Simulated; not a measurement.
The crystal is SnF4 (I4/mmm).

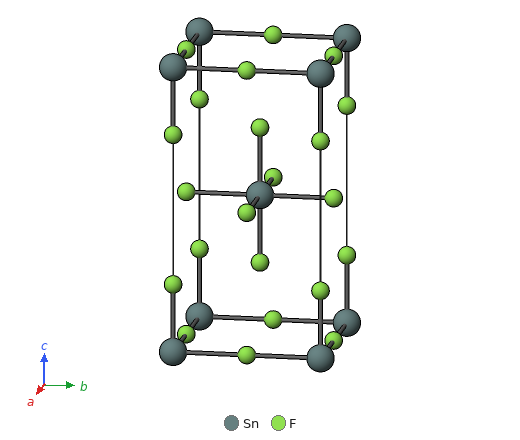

The structure (tin teal, fluorine green). Some periodic images of atoms are drawn too.

```cif
data_structure
_symmetry_space_group_name_H-M 'P 1'
_symmetry_Int_Tables_number 1
_cell_length_a 4.8911
_cell_length_b 4.8911
_cell_length_c 4.8911
_cell_angle_alpha 131.085
_cell_angle_beta 131.085
_cell_angle_gamma 71.679
_cell_volume 65.04
loop_
_atom_site_label
_atom_site_type_symbol
_atom_site_fract_x
_atom_site_fract_y
_atom_site_fract_z
_atom_site_occupancy
Sn1 Sn 0.00000 0.00000 0.00000 1
F2 F 0.23700 0.23700 0.00000 1
F3 F 0.76300 0.76300 0.00000 1
F4 F 0.50000 0.00000 0.50000 1
F5 F 0.00000 0.50000 0.50000 1
```

The cell and positions come from the Crystallography Open Database and are kept as given unless a step says otherwise. PAW set soft_2, made with PBE.

Gaps computed with an electronic-structure code without a self-energy: PBE 3.56 eV, HSE06 5.76 eV and PBE0 6.53 eV.

**Question.** What gap should G0W0 on PBE give (6×6×6 mesh, 417 empty bands, screening to 200 eV, default PAW files)?

About 6.92 eV: on its mesh the run moves the gap from 3.56 eV by +3.36 eV. Among the scalar-relativistic levels given, PBE0 is nearest (−0.39 eV). Bands and cutoff are finite, so the gap is not at the basis limit. The miss can reach some tenths of an eV and take either sign; the mesh is an error of its own. The many-body steps are scalar-relativistic: spin-orbit coupling is not in them.

Measured cost of this study's runs, whether or not they are used above (SnF4, 5 atoms, cutoff 420 eV), all on 1 × NVIDIA H100 80GB HBM3 (shared by up to 3 runs) with 3 threads of AMD EPYC 7R13 (Zen 3), shared host:

| run | level | k-mesh | empty bands | screening cutoff | frequencies | wall time |
| --- | --- | --- | --- | --- | --- | --- |
| SCF and bands | PBE | 8×8×8 | – | – | – | 11 s |
| G0W0 | PBE | 6×6×6 | 417 | 200 eV | contour deformation | 59 s |
| SCF and bands | HSE06 | 6×6×6 | – | – | – | 32 s |
| SCF and bands | PBE0 | 6×6×6 | – | – | – | 54 s |

[Paths, hosts, dates, memory and timing lines, banners, echoed tables and standing remarks are left out of the program output.]

[Logs are printed without paths, hosts, clocks, repeated set-up lines and the standing remarks that a program may print on its own settings, such as how far it seeks lower states.]

[Runs of the session that timed out or met a known fault of the program may be left out.]

[Cells called generated may have been cut or substituted from an entry of the Crystallography Open Database or the Materials Project.]

[Hosts, paths, dates, database ids (printed as entryN), source tags and the programs' standing remarks are cut or masked in the printed files.]
